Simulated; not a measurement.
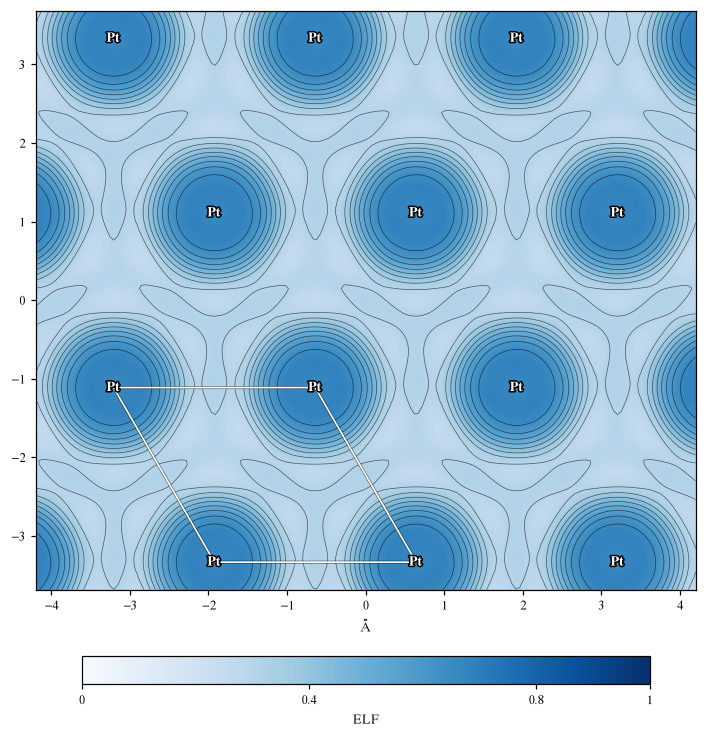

*Pt. Electron localisation function on the (001) plane of the conventional cell.*

Space group P6₃/mmc; a structure from a database of computed crystals, not necessarily the ambient phase; computed pressure about 49 GPa in this cell.

All numbers below come from DFT PBE, scalar-relativistic, plane waves, PAW.

Input

```
crystal:
  lattice:
    - [2.5654, 0.0, 0.0]
    - [-1.2827, 2.2217015709, 0.0]
    - [0.0, 0.0, 4.9009]
  atoms:
    - { symbol: Pt, position: [0.6666666667, 0.3333333333, 0.75] }
    - { symbol: Pt, position: [0.3333333333, 0.6666666667, 0.25] }
basis:
  ecutwfc: 420
kpoints:
  mp_grid: { grid: [18, 18, 10] }
hamiltonian:
  xc: pbe
scf:
  occupations: { method: gaussian, width: 0.15 }
output:
  forces: true
  stress: true
  eigenvalues: true
  write_density: true
  write_potential: true
  elf: true
  volumetric_format: npy
```

Command:

```sh
dft run input.yaml --threads 1 --pin off --max-ram 2048MiB --backend cpu --events-out ev --progress --plain --runs-dir out
```

Below, planes, directions and counts refer to the conventional cell (a = 2.57 Å, b = 2.57 Å, c = 4.90 Å, α = 90.00°, β = 90.00°, γ = 120.00°).

What do the fields say about this system?

Atoms in the plane: Pt. Pt–Pt (2.57 Å): the ELF is about 0.30 at the midpoint (no localised pair shows between them). The features right at Pt lie inside the PAW spheres, where the map follows smoothed inner orbitals and isn't to be read closely.

Does the calculation give a band gap?

It is gapless in this calculation (a metal or semimetal).

Timing: the PBE single point behind this (2 atoms in its input) took 3.6 s on one thread of Intel Xeon 6975P-C (Granite Rapids), with a peak memory of 0.44 GiB. The host was shared, so the time is rough. The program was a development build.
